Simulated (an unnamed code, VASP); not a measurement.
## BiTeBr: VASP beside the unnamed code

Wanted: the spread between two codes on one cell, functional and k mesh. The structure shown is the end of the VASP relaxation below.

Main program and level: unnamed code; plane waves, with VASP 6.6.1 beside it; single point at LDA and single point at PBEsol with D4.

## 1. Starting point

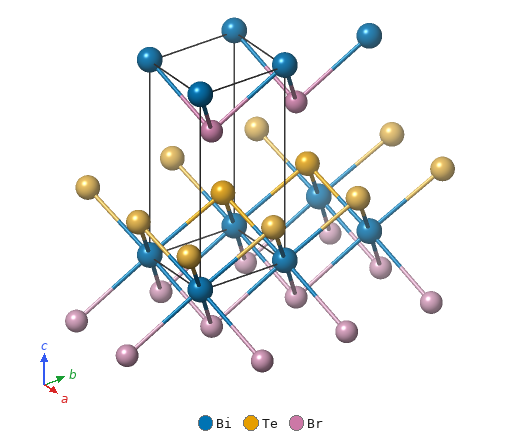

The starting structure, seen slightly off an axis (bismuth blue, tellurium orange, bromine pink). 1×2×1 cells are drawn. Some periodic images of atoms are drawn too.

Coordinates:

```
Bi Te Br
1.0
     4.21418    0.00000    0.00000
    -2.10709    3.64959    0.00000
     0.00000    0.00000    6.26549
Bi Te Br
1 1 1
Direct
  0.00000 0.00000 0.00681
  0.33333 0.66667 0.28413
  0.66667 0.33333 0.70906
```

## 2. VASP: relaxation, LDA

This run makes the geometry at which the two programs are then compared.

Lines of VASP's logs that name or quote its potential files are left out.

INCAR

```
SYSTEM = BiTeBr
PREC = Accurate
ENCUT = 450
EDIFF = 1E-06
NELM = 100
ISMEAR = 0
SIGMA = 0.03
LREAL = .FALSE.
ALGO = Normal
GGA = CA
NBANDS = 20
LORBIT = 11
LWAVE = .FALSE.
LCHARG = .FALSE.
KPAR = 16
IBRION = 2
NSW = 30
ISIF = 4
EDIFFG = -0.01
```

POSCAR

```
BiTeBr
1.0
    4.2126372899      0.0000000000      0.0000000000
   -2.1063186449      3.6482509100      0.0000000000
    0.0000000000      0.0000000000      6.2700798661
Bi Te Br
1 1 1
Direct
    0.0000000000      0.0000000000      0.0065597934
    0.3333333333      0.6666666667      0.2815543455
    0.6666666667      0.3333333333      0.7118858611
```

KPOINTS

```
Automatic mesh
0
Gamma
6 6 4
0 0 0
```

The projector-augmented-wave data sets are Bi_d, Te and Br (LDA family, release 64).

The run is started by

```bash
> mpirun -np 16 vasp_std
```

Numbers of over 12 decimals in the logs are rounded to 6 here.

The log of the run:

```text
[banner, memory and clock lines left out]
running   16 mpi-ranks, on    1 nodes
 distrk:  each k-point on    1 cores,   16 groups
 distr:  one band on    1 cores,    1 groups

 POSCAR found type information on POSCAR BiTeBr
 POSCAR found :  3 types and       3 ions
|                                                                             |
|           W    W    AA    RRRRR   N    N  II  N    N   GGGG   !!!           |
|           W    W   A  A   R    R  NN   N  II  NN   N  G    G  !!!           |
|           W    W  A    A  R    R  N N  N  II  N N  N  G       !!!           |
|           W WW W  AAAAAA  RRRRR   N  N N  II  N  N N  G  GGG   !            |
|           WW  WW  A    A  R   R   N   NN  II  N   NN  G    G                |
|           W    W  A    A  R    R  N    N  II  N    N   GGGG   !!!           |
|                                                                             |
|     For optimal performance we recommend to set                             |
|       NCORE = 2 up to number-of-cores-per-socket                            |
|     NCORE specifies how many cores store one orbital (NPAR=cpu/NCORE).      |
|     This setting can greatly improve the performance of VASP for DFT.       |
|     The default, NCORE=1 might be grossly inefficient on modern             |
|     multi-core architectures or massively parallel machines. Do your        |
|     Unfortunately you need to use the default for GW and RPA                |
|     calculations (for HF NCORE is supported but not extensively tested      |
|     yet).                                                                   |
|                                                                             |

 LDA part: xc-table for (Slater(with rela. corr.)+CA(PZ))
 , standard interpolation
 POSCAR, INCAR and KPOINTS ok, starting setup
 FFT: planning ... GRIDC
 FFT: planning ... GRID_SOFT
 FFT: planning ... GRID
 WAVECAR not read
 entering main loop
       N       E                     dE             d eps       ncg     rms          rms(c)
DAV:   1     0.221541867589E+03    0.22154E+03   -0.11839E+04   968   0.120E+03
DAV:   2     0.850470100480E+01   -0.21304E+03   -0.20476E+03  1096   0.314E+02
DAV:   3    -0.114628007553E+02   -0.19968E+02   -0.19644E+02  1172   0.105E+02
DAV:   4    -0.120910328415E+02   -0.62823E+00   -0.62734E+00  1100   0.214E+01
DAV:   5    -0.121147187392E+02   -0.23686E-01   -0.23684E-01  1388   0.410E+00    0.613E+00
DAV:   6    -0.118638627960E+02    0.25086E+00   -0.75216E-01  1148   0.502E+00    0.421E+00
DAV:   7    -0.118565225118E+02    0.73403E-02   -0.19029E-01  1148   0.202E+00    0.136E+00
DAV:   8    -0.118534448326E+02    0.30777E-02   -0.16634E-02  1120   0.861E-01    0.449E-01
DAV:   9    -0.118534263793E+02    0.18453E-04   -0.27417E-03  1104   0.326E-01    0.962E-02
DAV:  10    -0.118533995782E+02    0.26801E-04   -0.17716E-04  1316   0.796E-02    0.554E-02
DAV:  11    -0.118534076343E+02   -0.80560E-05   -0.48983E-05  1140   0.341E-02    0.188E-02
DAV:  12    -0.118534069097E+02    0.72459E-06   -0.38115E-06  1084   0.121E-02
   1 F= -.11853407E+02 E0= -.11853407E+02  d E =-.118534E+02
[...]
2 F= -.11854228E+02 E0= -.11854228E+02  d E =-.820741E-03
[...]
3 F= -.11854424E+02 E0= -.11854424E+02  d E =-.101691E-02
[...]
4 F= -.11854700E+02 E0= -.11854700E+02  d E =-.276684E-03
 trial-energy change:   -0.000277  1 .order   -0.000279   -0.000332   -0.000226
 step:   3.6198(harm=  3.6198)  dis= 0.00661  next Energy=   -11.854944 (dE=-0.520E-03)
 bond charge predicted
       N       E                     dE             d eps       ncg     rms          rms(c)
DAV:   1    -0.118543174492E+02    0.38368E-03   -0.25286E-01  1020   0.286E+00    0.160E-01
DAV:   2    -0.118549923930E+02   -0.67494E-03   -0.95239E-03  1080   0.785E-01    0.662E-02
DAV:   3    -0.118549649793E+02    0.27414E-04   -0.42360E-04  1352   0.162E-01    0.463E-02
DAV:   4    -0.118549404585E+02    0.24521E-04   -0.44942E-05  1104   0.643E-02    0.185E-02
DAV:   5    -0.118549378231E+02    0.26354E-05   -0.13662E-05  1316   0.331E-02    0.477E-03
DAV:   6    -0.118549378501E+02   -0.27016E-07   -0.13758E-06   660   0.926E-03
   5 F= -.11854938E+02 E0= -.11854938E+02  d E =-.514035E-03
 curvature:  -2.26 expect dE=-0.385E-04 dE for cont linesearch -0.546E-09
 trial: gam= 0.06423 g(F)=  0.182E-05 g(S)=  0.152E-04 ort =-0.294E-06 (trialstep = 0.165E+01)
 search vector abs. value=  0.184E-04
 reached required accuracy - stopping structural energy minimisation
```

From OUTCAR (step 2):

```text
ion  position               nearest neighbor table
   1  0.000  0.000  0.007-   2 2.98   2 2.98   2 2.98   3 3.05   3 3.05   3 3.05
   2  0.333  0.667  0.282-   1 2.98   1 2.98   1 2.98
   3  0.667  0.333  0.712-   1 3.05   1 3.05   1 3.05

  LATTYP: Found a hexagonal cell.
 ALAT       =     4.2126372899
 C/A-ratio  =     1.4883977505

 Subroutine GETGRP returns: Found  6 space group operations
 (whereof  6 operations were pure point group operations)

The static configuration has the point symmetry C_3v.

 Found     24 irreducible k-points:

   k-points           NKPTS =     24   k-points in BZ     NKDIM =     24   number of bands    NBANDS=     20

   dimension x,y,z NGX =    30 NGY =   30 NGZ =   48
   dimension x,y,z NGXF=    60 NGYF=   60 NGZF=   96

   ENCUT  =  450.0 eV  33.07 Ry    5.75 a.u.   7.29  7.29 10.85*2*pi/ulx,y,z

   NELECT =      28.0000    total number of electrons

 k-points in reciprocal lattice and weights: Automatic mesh
   0.00000000  0.00000000  0.00000000       0.007
   0.16666667 -0.00000000  0.00000000       0.042
   0.33333333 -0.00000000  0.00000000       0.042
   0.50000000  0.00000000  0.00000000       0.021
   0.16666667  0.16666667  0.00000000       0.042
   0.33333333  0.16666667  0.00000000       0.083
   0.33333333  0.33333333  0.00000000       0.014
   0.00000000  0.00000000  0.25000000       0.014
   0.16666667 -0.00000000  0.25000000       0.042
[...]
0.33333333  0.16666667  0.50000000       0.083
   0.33333333  0.33333333  0.50000000       0.014

 average (electrostatic) potential at core
       1-106.4129       2 -90.1782       3 -66.8190

 E-fermi :   4.7618

 k-point     1 :       0.0000    0.0000    0.0000
  band No.  band energies     occupation
    ...
     10       2.2929      2.00000
     11       2.2929      2.00000
     12       3.4304      2.00000
     13       3.6219      2.00000
     14       3.6219      2.00000
     15       6.0837      0.00000
     16       6.7973      0.00000
     17       6.7973      0.00000
     18      10.8657      0.00000
     19      11.3399      0.00000
    ...

 k-point     2 :       0.1667   -0.0000    0.0000
  band No.  band energies     occupation
    ...
     10       1.7435      2.00000
     11       1.9548      2.00000
     12       3.5766      2.00000
     13       3.5949      2.00000
     14       4.0289      2.00000
     15       6.1212      0.00000
     16       6.9173      0.00000
     17       6.9779      0.00000
     18      10.0727      0.00000
     19      11.0670      0.00000
    ...

 k-point     3 :       0.3333   -0.0000    0.0000
  band No.  band energies     occupation
    ...
     10       0.8757      2.00000
     11       1.4377      2.00000
     12       2.5361      2.00000
     13       3.4726      2.00000
     14       3.9973      2.00000
     15       6.1006      0.00000
     16       7.0941      0.00000
     17       7.9770      0.00000
     18       8.9751      0.00000
     19      11.8133      0.00000
    ...

  Total        0.2891217      0.2891217      0.2514893      0.0000000     -0.0000000      0.0000000
  in kB        4.8070595      4.8070595      4.1813665      0.0000000     -0.0000000      0.0000000
  external PRESSURE =       4.5984952 kB  Pullay stress =       0.0000000 kB

  energy-cutoff  :      450.00
  volume of cell :       96.36
      direct lattice vectors                 reciprocal lattice vectors
     4.214179770  0.000000000 -0.000000000     0.237294101  0.137001813 -0.000000000
    -2.107089885  3.649586737  0.000000000    -0.000000000  0.274003626 -0.000000000
    -0.000000000  0.000000000  6.265490740     0.000000000 -0.000000000  0.159604418

 POSITION                                       TOTAL-FORCE (eV/Angst)
 -----------------------------------------------------------------------------------
     -2.10709      3.64959      0.04270         0.000000     -0.000000     -0.005003
     -0.00000      2.43306      1.78019        -0.000000      0.000000      0.002249
      2.10709      1.21653      4.44260        -0.000000      0.000000      0.002754
 -----------------------------------------------------------------------------------
    total drift:                                0.000000      0.000000     -0.000200

  FREE ENERGIE OF THE ION-ELECTRON SYSTEM (eV)
  ---------------------------------------------------
  free  energy   TOTEN  =       -11.8549378501 eV

  energy  without entropy=      -11.8549378501  energy(sigma->0) =      -11.85493785

 reached required accuracy - stopping structural energy minimisation

 total charge
# of ion       s       p       d       tot
------------------------------------------
    1        1.618   1.121   9.954  12.694
    2        1.413   1.930   0.029   3.371
    3        1.625   3.190   0.016   4.831
--------------------------------------------------
tot          4.657   6.241   9.998  20.895

[... 3 further parts left out ...]
```

CONTCAR:

```
BiTeBr
   1.00000000000000
     4.2141797695675889    0.0000000000024142   -0.0000000000000000
    -2.1070898847316855    3.6495867365771710    0.0000000000000001
    -0.0000000000000000    0.0000000000000000    6.2654907402158520
  Bi              Te              Br
     1     1     1
Direct
     0.0000000000000000    1.0000000000000000    0.0068147055620354
     0.3333333332999970    0.6666666667000030    0.2841265687583341
     0.6666666667000030    0.3333333332999970    0.7090587256796304
```

## 3. The unnamed code: single point, LDA

The unnamed code runs on its default PAW (the set named soft_2) files.

The same cell, functional (in two slightly different forms), mesh and smearing now go to the unnamed code, which takes its cutoff from its data sets.

input.yaml

```yaml
crystal:
  lattice:
    - [4.21417977, 0.0, 0.0]
    - [-2.10708988, 3.64958674, 0.0]
    - [0.0, 0.0, 6.26549074]
  atoms:
    - { symbol: Bi, position: [0.0, 0.0, 0.00681471] }
    - { symbol: Te, position: [0.33333333, 0.66666667, 0.28412657] }
    - { symbol: Br, position: [0.66666667, 0.33333333, 0.70905873] }
hamiltonian:
  xc: lda
  pseudopotentials: { kind: paw }
kpoints:
  mp_grid: { grid: [6, 6, 4] }
scf:
  occupations: { method: gaussian, width: 0.03 }
  n_extra_bands: 4
output:
  forces: true
  stress: true
  eigenvalues: true
  write_density: true
  write_potential: true
  elf: true
  volumetric_format: npy
```

The run is started by

```bash
> dft run input.yaml --threads 2 --pin off --max-ram 4608MiB --backend cpu --events-out ev --progress --plain --runs-dir out
```

The log of the run:

```text
scf.n_extra_bands = 4 over 19 filled bands (N_el = 38.0): the run solves 23 bands
Engine: dft, aarch64-unknown-linux-gnu
Pseudopotentials: kind: paw
Pseudopotential: Bi, paw, valence charge 15, recommended cutoff 420 eV (normal), Bi.paw
Pseudopotential: Te, paw, valence charge 16, recommended cutoff 420 eV (normal), Te.paw
Pseudopotential: Br, paw, valence charge 7, recommended cutoff 420 eV (normal), Br.paw
Functional definition: SPW92
  exchange = slater_x
  correlation = pw_c
Crystal: 3 atoms, lattice volume = 96.363 Å³
Basis set: ecut = 420 eV, 1863 PW (Γ)
Bands: 23, of which v1, the nominal top of the filled ones, is band 19 counted from 1 (18 counted from 0)
Symmetry: 6 space group operations
Space group: P3m1 (ITA 156), of the structure as read, at distance tolerance 4.6e-5 Å
k-points: 24 of 144 (time reversal used)
Non-local potential: Bi, projectors of the file, l = 0: 2, l = 1: 2, l = 2: 2, l = 3: 2
Non-local potential: Te, projectors of the file, l = 0: 2, l = 1: 2, l = 2: 2, l = 3: 2
Non-local potential: Br, projectors of the file, l = 0: 2, l = 1: 2, l = 2: 2
PAW form: soft (Blöchl's): semilocal exchange-correlation on the pseudo side does not see the compensation charge
PAW frozen core: Bi, regenerated for the run's functional, and the local potential with it (the file was generated under x = pbe(κ = 0.804, μ = 0.219515), c = pbe(β = 0.066725))
PAW frozen core: Te, regenerated for the run's functional, and the local potential with it (the file was generated under x = pbe(κ = 0.804, μ = 0.219515), c = pbe(β = 0.066725))
PAW frozen core: Br, regenerated for the run's functional, and the local potential with it (the file was generated under x = pbe(κ = 0.804, μ = 0.219515), c = pbe(β = 0.066725))
PAW one-centre angular grid: Bi, 590 points (default); XC on 64 Gauss nodes
PAW one-centre angular grid: Te, 590 points (default); XC on 64 Gauss nodes
PAW one-centre angular grid: Br, 110 points (default); XC on 64 Gauss nodes
Initial density: superposition of atomic densities (neutral atoms: chi_scale 0, normalization atom), corrected by the library's trained network
Initial wavefunctions: pseudopotential atomic-orbital guess
Functional: x = slater, c = lda
SCF iter   1: F=—  HF=-21608.270918 eV  |F-HF|=—  |Δ(HF+E_count)|=         —  Δρ=3.83e-3  dr2=8.98e-3  ethr=1.77e-3  ⟨swp⟩=7.5  Hψ=2925  notcnv=0
preconditioner: auto → Resta (q_TF=auto, 2.336 Å⁻¹)  ε∞=4.2  [insulator: Δε(μ)=0.865 eV  Ē_g=8.982 eV  σ=0.030 eV  W_gap=1.00  n_scr=22 (ndim 8)  ℏωp=16.0 eV  f_vac=0.027  D(μ)=0.00/eV (n_scr^D=0)  ε∞_Penn≈4.2]
SCF iter   2: F=—  HF=-21608.267240 eV  |F-HF|=—  |Δ(HF+E_count)|=   3.68e-3  Δρ=2.15e-3  dr2=2.37e-3  ethr=2.36e-5  ⟨swp⟩=2.1  Hψ=1102  notcnv=0
SCF iter   3: F=—  HF=-21608.266798 eV  |F-HF|=—  |Δ(HF+E_count)|=   4.41e-4  Δρ=4.06e-4  dr2=2.50e-4  ethr=6.22e-6  ⟨swp⟩=2.4  Hψ=1028  notcnv=0
SCF iter   4: F=—  HF=-21608.266750 eV  |F-HF|=—  |Δ(HF+E_count)|=   4.85e-5  Δρ=1.25e-4  dr2=2.11e-5  ethr=6.58e-7  ⟨swp⟩=2.3  Hψ=804  notcnv=0
SCF iter   5: F=—  HF=-21608.266749 eV  |F-HF|=—  |Δ(HF+E_count)|=   8.71e-7  Δρ=3.22e-5  dr2=1.40e-6  ethr=5.55e-8  ⟨swp⟩=2.0  Hψ=1008  notcnv=0
SCF iter   6: F=—  HF=-21608.266749 eV  |F-HF|=—  |Δ(HF+E_count)|=   8.05e-8  Δρ=1.44e-5  dr2=2.96e-7  ethr=3.70e-9  ⟨swp⟩=2.0  Hψ=1008  notcnv=0
SCF iter   7: F=-21608.266749 eV  HF=-21608.266749 eV  |F-HF|=4.28e-9  |Δ(HF+E_count)|=   4.76e-8  Δρ=3.39e-6  dr2=1.61e-8  ethr=2.63e-10  ⟨swp⟩=11.1  Hψ=4700  notcnv=0
SCF 1 converged in 7 iterations: F = -21608.266749 eV  dr2 = 1.61e-8
  greatest PAW one-centre occupation: 0.999 electrons in one spin orbital (limit 2), on the Te atom at site 1 (counted from 0), in its partial waves of l = 2
SCF converged after 7 iterations
Free energy (F): -21608.266749 eV
Harris-Foulkes:  -21608.266749 eV  (|F-HF|=4.28e-9)
Internal energy: -21608.266749 eV  (E = F + TS)
E sigma→0 (E₀):  -21608.266749 eV
Fermi energy:    7.728953 eV
--- Per-component energies (eV) ---
  E_band       = -414.571602
  E_kinetic    = 618.474937
  E_local      = -3401.262546  (includes V_loc(G=0)·N_el)
  E_nonlocal   = 332.381751
  E_hartree    = 1537.252741
  E_xc         = -536.482729
  E_vxc        = -355.398814  (∫ρ·V_xc dr)
  E_paw        = -17023.051280  (= ΣΔE_a)
  E_vpaw       = -683.272679  (= ΣTr[D̂ρ^β])
  E_aug_tail   = -0.000735  (compensation charges beyond the density's cutoff)
  E_ewald      = -3136.459177
  E_core_change = 0.880288  (= ΣΔE_core)
  E_smearing   = -0.000000  (= −TS)
  E_closure    = -0.000000  (closes the sum)
  Σ components = -21608.266749   (vs F -21608.266749, Δ=0.00e0)
--- Forces (eV/Å), atoms counted from 1 ---
  atom   1  Bi     0.00000000    -0.00000000     0.03037080
  atom   2  Te    -0.00000000    -0.00000000    -0.04384930
  atom   3  Br    -0.00000000     0.00000000     0.01347881
  max |Σ_I F_I| component: 3.10e-7 eV/Å
--- Stress (GPa, compression-positive) ---
        0.342054      -0.000000      -0.000000
        0.000000       0.342054      -0.000000
       -0.000000      -0.000000       0.247512
  P = ⅓ Tr σ = 0.3105 GPa (3.105 kbar)
--- Band table (eV; the first three rows and the last of 24) ---
  k-point 0: bands = [... 15 lower, 5.0262, 6.1442, 6.3596, 6.3596, 8.8296, 9.5291, 9.5291, 13.5984]
  k-point 1: bands = [... 15 lower, 5.0033, 6.4640, 6.4640, 6.7184, 8.5698, 9.3175, 9.3175, 13.1480]
  k-point 2: bands = [... 15 lower, 4.9824, 6.5763, 6.5763, 7.2880, 8.1699, 9.1076, 9.1076, 12.7793]
  k-point 23: bands = [... 15 lower, 3.0423, 5.9255, 6.3911, 6.6903, 8.9446, 9.9118, 10.3321, 14.1707]
```

The job ended after 4 s (2 threads of Arm Neoverse V1, shared host; peak memory 0.31 GiB; 7.7 s of CPU time).

The run ends at a pressure of 0.31 GPa, with forces up to 0.044 eV/Å.

## 4. Side by side

Known differences besides the PAW data sets themselves: the two LDA forms differ slightly; the data sets hold 38 valence electrons in the unnamed code (default PAW (the set named soft_2) files) and 28 in VASP; the cutoff is 420 eV in the unnamed code and 450 eV in VASP; the unnamed code makes its cores anew for this functional, VASP keeps those of its LDA data sets. Total energies have different zeros and are not compared.

The two programs side by side:

```
              quantity  unnamed  VASP  difference
        pressure (GPa)    0.31   0.46       -0.15
gap on the k mesh (eV)   0.882  0.876      +0.006
```

At this near-relaxed geometry the largest component of a force difference is 46 meV/Å. The unnamed code's pressure holds a Pulay correction of 0.03 GPa; VASP's holds none.

## 5. What moves the difference

The difference is large enough to ask for its cause, so further runs change the set-up of one program at a time, as the table lists.

```
                                                           run  r.m.s. force difference (meV/Å)
                                                      as above                               20
cores kept as stored, as VASP does, whose cores stay as stored                               20
                            unnamed's all-electron LAPW method                               19
                      unnamed's larger PAW set (cutoff 800 eV)                               18
                   norm-conserving potentials (cutoff 1120 eV)                               22
```

Wall times of the further runs, in the table's order: the unnamed code 3.9 s, the unnamed code 26 s, the unnamed code 11 s and the unnamed code 12 s, on 2 threads of Arm Neoverse V1, shared host.

(Continued in part 2 of 2.)

[Lines on the potential files, build, host, timing and source positions are cut from VASP's logs without a mark.]

[Logs are printed without paths, hosts, clocks, repeated set-up lines and the standing remarks that a program may print on its own settings, such as how far it seeks lower states.]

[Hosts, paths, dates, database ids (printed as entryN), source tags and the programs' standing remarks are cut or masked in the printed files.]
